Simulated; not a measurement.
The compound is AgBr (F-43m).

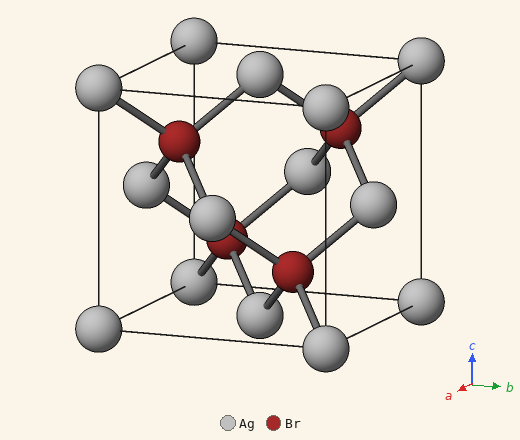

The structure (silver light grey, bromine red). Bonds to atoms that aren't drawn are left out. Some periodic images of atoms are drawn too.

The structure is cubic, space group F-43m (No. 216). The conventional cell has a = 6.240 Å, b = 6.240 Å, c = 6.240 Å, α = 90.00°, β = 90.00°, γ = 90.00°. Ag has 4 Br at 2.70 Å nearest. Nearest to Br lie 4 Ag at 2.70 Å. Farther neighbours and most contacts between anions are not listed.

```xyz
2
Lattice="-3.1199 -3.1199 0.0000 -3.1199 0.0000 -3.1199 0.0000 -3.1199 -3.1199" Properties=species:S:1:pos:R:3 pbc="T T T"
Ag    0.0000    0.0000    0.0000
Br   -4.6798   -4.6798   -4.6798
```

The cell and positions are those that the Materials Project relaxed with its own functionals (PBE, PBE+U or r2SCAN), kept fixed. This is not the form that AgBr usually takes at ambient conditions. PAW set soft_2, made with PBE.

A constrained-RPA run (non-magnetic LDA; Ag d, bands v5 to v1, 6×6×6 mesh, medium accuracy) builds 5 functions on bands 2.5 eV wide, with 10.0 electrons in the window. The bare on-site interaction is 13.3 eV and the bare J 0.48 eV.

What U and J survive the screening?

On the Ag d shell, U = 4.18 eV (31 % of the bare value), U′ = 3.45 eV, J = 0.35 eV.

The parent state is non-magnetic and the interaction static (zero frequency); U depends on the window and the orbitals, so it belongs to this model alone.

Cost of the run (SCF and constrained RPA, LDA, AgBr, 2 atoms, k-mesh 6×6×6, cutoff 420 eV, screening k-mesh 6×6×6): 6.6 min of wall time on 4 threads of Arm Neoverse V1, shared host.

[Paths, hosts, dates, memory and timing lines, banners, echoed tables and standing remarks are left out of the program output.]

[Logs are printed without paths, hosts, clocks, repeated set-up lines and the standing remarks that a program may print on its own settings, such as how far it seeks lower states.]

[Runs of the session that timed out or met a known fault of the program may be left out.]

[Hosts, paths, dates, database ids (printed as entryN), source tags and the programs' standing remarks are cut or masked in the printed files.]
